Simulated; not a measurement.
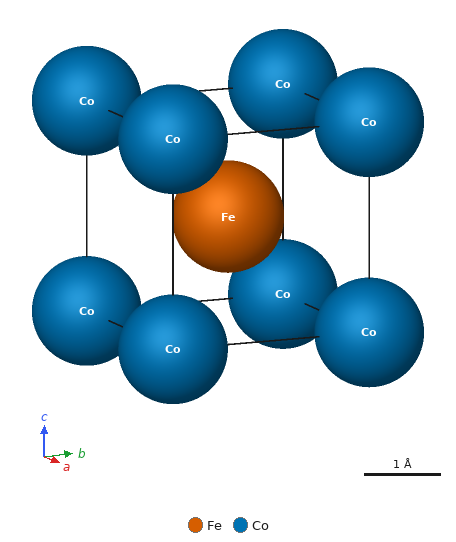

*The structure (spheres-only view of the cell of the calculation, seen slightly off an axis).*

# FeCo: single-point calculation

The run: single-point calculation of FeCo (Pm-3m, 2 atoms in the cell). Method and program: DFT PBE, scalar-relativistic, plane waves, PAW, spin-polarised.

The structure derives from an entry of the Crystallography Open Database. It belongs to a series of runs on one base structure; here: bulk in the cell of the (0 0 1) plane. Figures and captions count atoms from 1; the log counts them from 0 in places.

Log:
```
Engine: dft, x86_64-unknown-linux-gnu
Pseudopotentials: kind: paw
Pseudopotential: Fe, paw, valence charge 16, recommended cutoff 420 eV (normal), Fe.paw
Pseudopotential: Co, paw, valence charge 17, recommended cutoff 420 eV (normal), Co.paw
Functional definition: PBE
  parameter kappa = 0.804
  parameter beta = 0.06672455060314922
  exchange = pbe_x(kappa = kappa, mu = beta*pi^2/3)
  correlation = pbe_c(beta = beta)
Crystal: 2 atoms, lattice volume = 23.025 Å³
Basis set: ecut = 420 eV, 461 PW (Γ), exchange–correlation on 40×40×40 points (8 copies of the dense FFT grid, shifted against one another)
Bands: 24, of which v1, the nominal top of the filled ones, is band 17 counted from 1 (16 counted from 0)
Symmetry: 48 space group operations
Space group: Pm-3m (ITA 221), of the structure as read, at distance tolerance 2.8e-5 Å
Magnetic group: BNS 221.92 (UNI 1594), of the structure as read, at distance tolerance 2.8e-5 Å
k-points: 84 of 1728
Non-local potential: Fe, projectors of the file, l = 0: 3, l = 1: 2, l = 2: 3, l = 3: 1
Non-local potential: Co, projectors of the file, l = 0: 3, l = 1: 2, l = 2: 3, l = 3: 1
PAW form: soft (Blöchl's): semilocal exchange-correlation on the pseudo side does not see the compensation charge
PAW one-centre angular grid: Fe, 590 points (default); XC on 64 Gauss nodes
PAW one-centre angular grid: Co, 590 points (default); XC on 64 Gauss nodes
Initial density: superposition of atomic densities (chi_scale 0.1, normalization cell)
Starting moments: Σ|m| = 5.11 μB on 2 of 2 sites
Initial wavefunctions: pseudopotential atomic-orbital guess
Functional: x = pbe(κ = 0.804, μ = 0.2195149727645171), c = pbe(β = 0.06672455060314922)
SCF iter   1: F=—  HF=-9606.392930 eV  |F-HF|=—  |Δ(HF+E_count)|=         —  Δρ=8.75e-2 (↑4.32e-2 ↓8.75e-2)  dr2=2.15e0  dr2_m=2.05e-1  M=4.696 μB ∫|m|=4.785 μB  β_m=0.30  ethr=3.10e-3  ⟨swp⟩=4.9  Hψ=14684  notcnv=0
Mixer restart at iter 1: flushing history
preconditioner: auto → none  [metal: Δε(μ)=0.026 eV  Ē_g=9.860 eV  σ=0.100 eV  W_gap=0.14  n_scr=6 (ndim 8)  ℏωp=31.9 eV  f_vac=0.000  D(μ)=1.24/eV (n_scr^D=6)  sad-step TF]
SCF iter   2: F=—  HF=-9605.762756 eV  |F-HF|=—  |Δ(HF+E_count)|=   6.30e-1  Δρ=4.22e-2 (↑1.42e-2 ↓4.22e-2)  dr2=2.38e-1  dr2_m=1.30e-1  M=4.716 μB ∫|m|=4.843 μB  β_m=0.38  ethr=3.10e-3  ⟨swp⟩=2.4  Hψ=7091  notcnv=0  defer=314
SCF iter   3: F=—  HF=-9606.270111 eV  |F-HF|=—  |Δ(HF+E_count)|=   5.07e-1  Δρ=1.68e-2 (↑1.67e-2 ↓1.68e-2)  dr2=4.60e-2  dr2_m=3.90e-2  M=4.636 μB ∫|m|=4.821 μB  β_m=0.46  ethr=7.21e-4  ⟨swp⟩=2.5  Hψ=6089  notcnv=0  defer=314
SCF iter   4: F=—  HF=-9606.549877 eV  |F-HF|=—  |Δ(HF+E_count)|=   2.80e-1  Δρ=2.33e-2 (↑1.50e-2 ↓2.33e-2)  dr2=2.01e-1  dr2_m=1.53e-2  M=4.592 μB ∫|m|=4.799 μB  β_m=0.41  ethr=1.39e-4  ⟨swp⟩=2.2  Hψ=7688  notcnv=0  defer=314
SCF iter   5: F=—  HF=-9606.695505 eV  |F-HF|=—  |Δ(HF+E_count)|=   1.46e-1  Δρ=7.10e-3 (↑6.85e-3 ↓7.10e-3)  dr2=1.86e-2  dr2_m=3.87e-3  M=4.564 μB ∫|m|=4.796 μB  β_m=0.70  ethr=1.39e-4  ⟨swp⟩=2.0  Hψ=6903  notcnv=0  defer=309
SCF iter   6: F=—  HF=-9606.774347 eV  |F-HF|=—  |Δ(HF+E_count)|=   7.88e-2  Δρ=6.60e-4 (↑6.60e-4 ↓4.89e-4)  dr2=7.01e-5  dr2_m=1.20e-5  M=4.541 μB ∫|m|=4.800 μB  β_m=0.71  ethr=5.65e-5  ⟨swp⟩=2.0  Hψ=8402  notcnv=0  defer=312
SCF iter   7: F=—  HF=-9606.774516 eV  |F-HF|=—  |Δ(HF+E_count)|=   1.69e-4  Δρ=3.75e-4 (↑3.43e-4 ↓3.75e-4)  dr2=3.08e-5  dr2_m=3.33e-6  M=4.541 μB ∫|m|=4.801 μB  β_m=0.85  ethr=2.12e-7  ⟨swp⟩=2.0  Hψ=7245  notcnv=0  defer=312
SCF iter   8: F=—  HF=-9606.774580 eV  |F-HF|=—  |Δ(HF+E_count)|=   6.33e-5  Δρ=1.54e-4 (↑8.63e-5 ↓1.54e-4)  dr2=7.92e-6  dr2_m=6.80e-7  M=4.540 μB ∫|m|=4.802 μB  β_m=0.92  ethr=9.32e-8  ⟨swp⟩=2.0  Hψ=6811  notcnv=0  defer=312
SCF iter   9: F=—  HF=-9606.774580 eV  |F-HF|=—  |Δ(HF+E_count)|=   2.38e-7  Δρ=3.17e-5 (↑2.00e-5 ↓3.17e-5)  dr2=2.99e-7  dr2_m=3.68e-8  M=4.540 μB ∫|m|=4.802 μB  β_m=0.92  ethr=2.40e-8  ⟨swp⟩=1.9  Hψ=4873  notcnv=0  defer=312
SCF iter  10: F=—  HF=-9606.774580 eV  |F-HF|=—  |Δ(HF+E_count)|=   3.13e-8  Δρ=1.08e-5 (↑6.52e-6 ↓1.08e-5)  dr2=3.90e-8  dr2_m=1.67e-9  M=4.540 μB ∫|m|=4.802 μB  β_m=0.91  ethr=9.06e-10  ⟨swp⟩=2.0  Hψ=6718  notcnv=0  defer=312
SCF iter  11: F=-9606.774580 eV  HF=-9606.774580 eV  |F-HF|=4.72e-8  |Δ(HF+E_count)|=   1.28e-9  Δρ=1.32e-5 (↑3.58e-6 ↓1.32e-5)  dr2=5.27e-8  dr2_m=5.10e-9  M=4.540 μB ∫|m|=4.802 μB  ethr=1.18e-10  ⟨swp⟩=5.6  Hψ=14354  notcnv=0
SCF 1 converged in 11 iterations: F = -9606.774580 eV  dr2 = 5.27e-8
  greatest PAW one-centre occupation: 1.002 electrons in one spin orbital (limit 2), on the Fe atom at site 0 (counted from 0), in its partial waves of l = 1
```

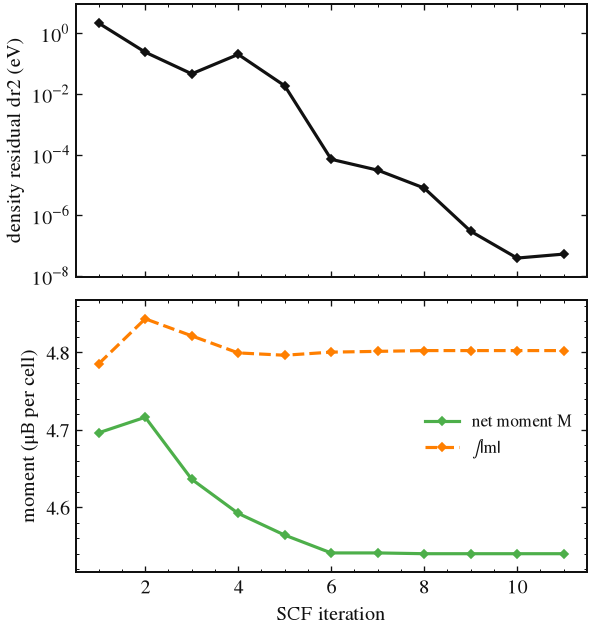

*Convergence of the self-consistent field: density residual dr2 and magnetic moment against the SCF iteration.*

The residual comes down, with one marked jump up, by a factor of about 4, at step 4. The net moment goes from 4.7 to 4.5 μB per cell.

```
SCF converged after 11 iterations
Magnetization: 4.5399 μB (18.7700 up, 14.2300 down)
Absolute magnetization: 4.8022 μB (∫|ρ↑−ρ↓|, with the PAW one-centre terms)
Spin contamination: 0.0799 ħ² per cell (⟨S²⟩ above its minimum at these occupations)
Per-site moments (μB) at R_I (Å): [(2.8108159072960204, 1.0162912969709468), (1.8313993911374071, 1.0162912969709468)]
Free energy (F): -9606.774580 eV
Harris-Foulkes:  -9606.774580 eV  (|F-HF|=4.72e-8)
Internal energy: -9606.769286 eV  (E = F + TS)
E sigma→0 (E₀):  -9606.771933 eV
Entropy (-TS):   -0.005294 eV (-2.647 meV/atom)
Fermi energy:    18.364507 eV
--- Per-component energies (eV) ---
  E_band       = -481.117384
  E_kinetic    = 800.669111
  E_local      = -4999.991713  (includes V_loc(G=0)·N_el)
  E_nonlocal   = 674.565000
  E_hartree    = 2093.887161
  E_xc         = -276.083647
  E_vxc        = -355.879861  (∫ρ·V_xc dr)
  E_paw        = -2882.297584  (= ΣΔE_a)
  E_vpaw       = -788.263272  (= ΣTr[D̂ρ^β])
  E_aug_tail   = 0.000713  (compensation charges beyond the density's cutoff)
  E_ewald      = -5017.518326
  E_smearing   = -0.005294  (= −TS)
  E_closure    = 0.000000  (closes the sum)
  Σ components = -9606.774580   (vs F -9606.774580, Δ=0.00e0)
--- Forces (eV/Å), atoms counted from 1 ---
  atom   1  Fe    -0.00000000     0.00000000     0.00000000
  atom   2  Co    -0.00000000     0.00000000     0.00000000
  max |Σ_I F_I| component: 8.94e-30 eV/Å
--- Stress (GPa, compression-positive) ---
       -0.034343       0.000000       0.000000
        0.000000      -0.034343       0.000000
        0.000000       0.000000      -0.034343
  P = ⅓ Tr σ = -0.0343 GPa (-0.343 kbar)
--- Band table (eV; the first three rows and the last of 168) ---
  k-point 0 ↑: bands = ["-78.1198", "-70.6370", "-41.3579", "-41.3579", "-41.3579", "-36.6379", "-36.6379", "-36.6379", "9.2110", "12.9060", "12.9060", "15.2288", "15.2288", "15.2288", "16.3274", "16.3274", "17.4462", "17.4462", "17.4462", "27.2989", "27.2989", "27.2989", "32.9177", "32.9177"]
  k-point 1 ↑: bands = ["-78.1196", "-70.6367", "-41.3603", "-41.3575", "-41.3575", "-36.6422", "-36.6378", "-36.6378", "9.3526", "12.9630", "12.9637", "15.2280", "15.2280", "15.2651", "16.2699", "16.3501", "17.3381", "17.3381", "17.4072", "26.2894", "27.5573", "27.5573", "32.9617", "33.6415"]
  k-point 2 ↑: bands = ["-78.1189", "-70.6358", "-41.3669", "-41.3565", "-41.3565", "-36.6539", "-36.6376", "-36.6376", "9.7692", "13.1196", "13.1305", "15.2311", "15.2311", "15.3717", "16.1006", "16.4159", "17.0523", "17.0523", "17.2932", "24.2915", "28.2917", "28.2917", "33.0974", "34.5898"]
  k-point 83 ↓: bands = ["-75.8594", "-67.3266", "-39.1943", "-39.1943", "-39.1943", "-33.4767", "-33.4767", "-33.4767", "15.6790", "15.6790", "15.6790", "16.0713", "16.0713", "16.0713", "19.0007", "19.0007", "19.8895", "19.8895", "26.6888", "26.6888", "26.6888", "27.0287", "27.0287", "27.0287"]
--- Löwdin populations: 2 sites ---
  site symbol       q [e]    m [muB]
     0     Fe     15.7392     2.8682
     1     Co     16.7707     1.8209
  spilling = 0.014850 (of n_electrons = 33.000000)
```

File populations.tsv:
```
# site	symbol	l	j	q_up	q_dn
# orbitals = lowdin
# n_electrons = 33.000000
# spilling = 0.014850
0	Fe	0_3S	-	0.993682	0.994133
0	Fe	0_4S	-	0.478243	0.490353
0	Fe	1_3P	-	2.998755	2.998534
0	Fe	2_3D	-	4.833013	1.952502
1	Co	0_3S	-	0.993750	0.993756
1	Co	0_4S	-	0.474452	0.495229
1	Co	1_3P	-	2.998892	2.998215
1	Co	2_3D	-	4.828738	2.987708
```

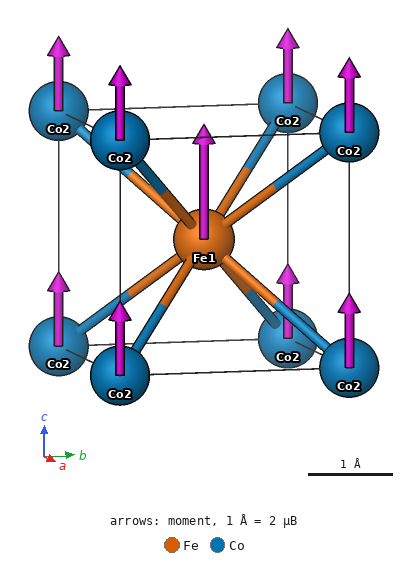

*Magnetic moments of the sites as pink arrows (ball-and-stick view of the cell of the calculation, seen slightly off an axis; atoms are numbered from 1 in the order of the input); small moments hardly show. The run is collinear, so the axis drawn is arbitrary.*

Site moments: Fe1 (2.81 μB); Co2 (1.83 μB). They are counted near the atoms and needn't add up to the moment of the cell.

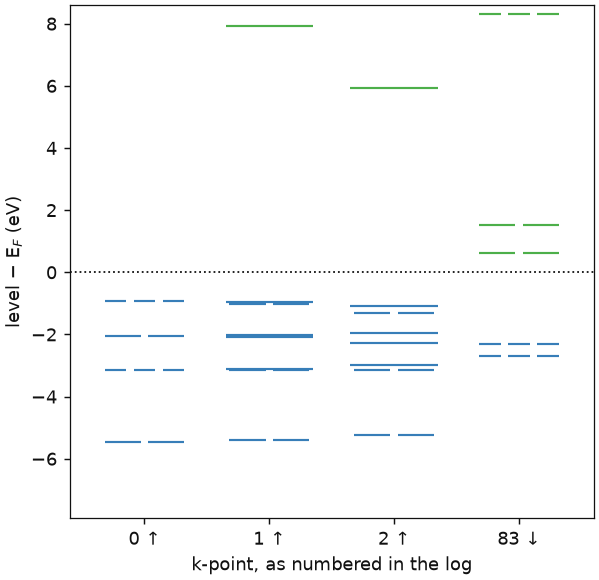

*Kohn–Sham levels near the Fermi level (dotted) at the few k-points that the log prints; levels within 0.02 eV of each other stand side by side.*

The system is metallic on the full mesh.

This output came from the following input.

Input:
```yaml
crystal:
  lattice:
    - [2.844877837, 0.0, 0.0]
    - [0.0, 2.844877837, 0.0]
    - [0.0, 0.0, 2.844877837]
  atoms:
    - { symbol: Fe, position: [0.5, 0.5, 0.5], spin: 3.09 }
    - { symbol: Co, position: [0.0, 0.0, 0.0], spin: 2.02 }
basis:
  ecutwfc: 420
kpoints:
  mp_grid: { grid: [12, 12, 12] }
hamiltonian:
  xc: pbe
scf:
  occupations: { method: gaussian, width: 0.1 }
output:
  forces: true
  stress: true
  eigenvalues: true
  populations: true
magnetization:
  spin_polarized: true
```

Command:
```bash
dft run input.yaml --threads 2 --pin off --max-ram 5120MiB --backend cpu --events-out ev --progress --plain --runs-dir out
```

Key numbers:

- outcome: converged
- space group (tolerance 0.01 Å): Pm-3m (221)
- electrons treated: 33
- free energy: −9606.7746 eV
- Fermi energy: 18.365 eV
- gap on the k-point mesh: none (metallic)
- net moment of the cell: 4.54 μB
- integrated absolute moment: 4.80 μB
- pressure: −0.03 GPa
- largest force (length of the vector): under 0.001 eV/Å
- hardware: 2 threads of AMD EPYC (Zen 3), 192 GiB of memory available, shared host
- wall time: 5.1 s (CPU time 9.1 s)
- peak memory: 0.43 GiB
